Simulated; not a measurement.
# Single-point calculation of K2H3 (charge −1)

- system: K2H3, charge −1
- method: RKS r2SCAN-D4/def2-TZVPD

The geometry comes from this level: PBE0-D4/def2-TZVP.

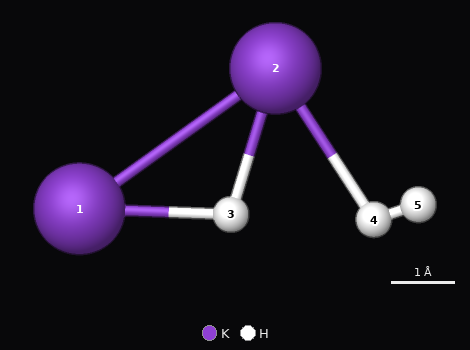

**Figure 1.** The structure as given in the input (ball-and-stick view, seen on its broad side; atoms are numbered from 1 in the order of the input). Sticks mark near contacts. Bond lengths as drawn: H–H 0.76 Å, H–K 2.44 to 2.89 Å and K–K 3.88 Å.

## Input file
```yaml
crystal:
  periodic: [false, false, false]
  atoms:
    - {symbol: K, position_ang: [-1.992034, 0.533509, -2.425580]}
    - {symbol: K, position_ang: [1.508724, 0.737840, -0.759230]}
    - {symbol: H, position_ang: [-0.785717, -0.057107, -0.391246]}
    - {symbol: H, position_ang: [0.349516, -0.578974, 1.540824]}
    - {symbol: H, position_ang: [0.919511, -0.635268, 2.035241]}
basis:
  gaussian: {orbitals: def2-TZVPD, initial_orbitals: start.molden}
total_charge: -1
hamiltonian: {xc: r2scan, dispersion: d4}
scf: {omitted_lower_state_checks: [starts]}
output: {orbitals: {seedname: orbitals}}
```

Run as:
```bash
dft run in.yaml --threads 4 --pin off --events-out ev --progress --plain --max-ram 3916MiB
```

## The program's output
```
Functional definition: r2SCAN
  name "r2SCAN"
  cite "Furness, Kaplan, Ning, Perdew & Sun, J. Phys. Chem. Lett. 11, 8208 (2020) doi:10.1021/acs.jpclett.0c02405"
  cite "Furness, Kaplan, Ning, Perdew & Sun, J. Phys. Chem. Lett. 11, 9248 (2020) doi:10.1021/acs.jpclett.0c03077"
  parent r2scan
  parameter k0 = 0.174
  parameter k1 = 0.065
  parameter a1 = 4.9479
  exchange = r2scan_x(k0 = k0, k1 = k1, a1 = a1)
  correlation = r2scan_c
these checks for a lower state are left out or cut short: starts
813 factors; their error is unknown
mean field evaluation 1: about -32695.0025 eV, gradient 3.1e0 eV
mean field evaluation 2: about -32695.0138 eV, gradient 2.3e-2 eV
mean field evaluation 4: about -32694.9748 eV, gradient 9.9e-5 eV
mean field -32694.97477809 eV, -1201.5181616450 hartree, gradient 1.0e-5 eV, S^2 0.000000; 0 other end points of the search recorded, 0 dependent functions left out
reference -32694.97479446 eV, -1201.5181622465 hartree; 21, 21 occupied and 78, 78 virtual orbitals, 813 factors
Total energy: -32695.03299269 eV, -1201.5203009922 hartree
Checks for a lower state left out: starts
```

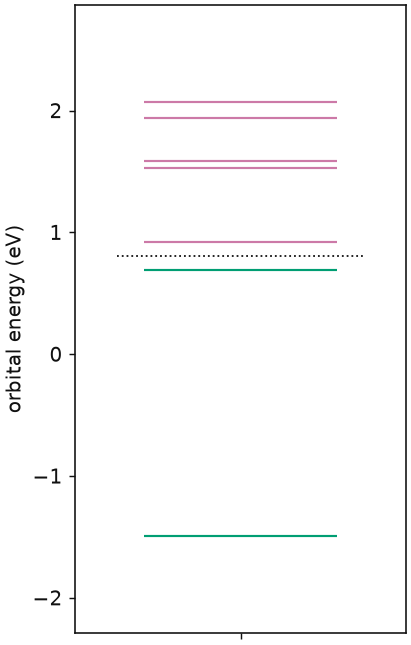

**Figure 2.** Orbital energies near the frontier; the dotted line parts filled from empty levels, and levels within 0.02 eV of each other stand side by side. Highest filled 0.69 eV, lowest empty 0.92 eV, 0.23 eV apart.

## Summary

| quantity | value |
| --- | --- |
| outcome | converged |
| total energy | −32695.0330 eV |
| mean-field energy | −32694.9748 eV |
| dispersion energy | −0.0582 eV |
| SCF solution under orbital rotations | stable |
| HOMO | 0.69 eV |
| LUMO | 0.92 eV |
| hardware | 4 threads of Intel Xeon @ 2.50GHz, 180 GiB of memory available, shared host |
| wall time | 6 s (CPU time 12 s) |
| peak memory | 0.18 GiB |

## Remarks

The highest filled orbital lies above zero: either the extra electron isn't bound at this level, or the self-interaction error of the functional lifts the level.
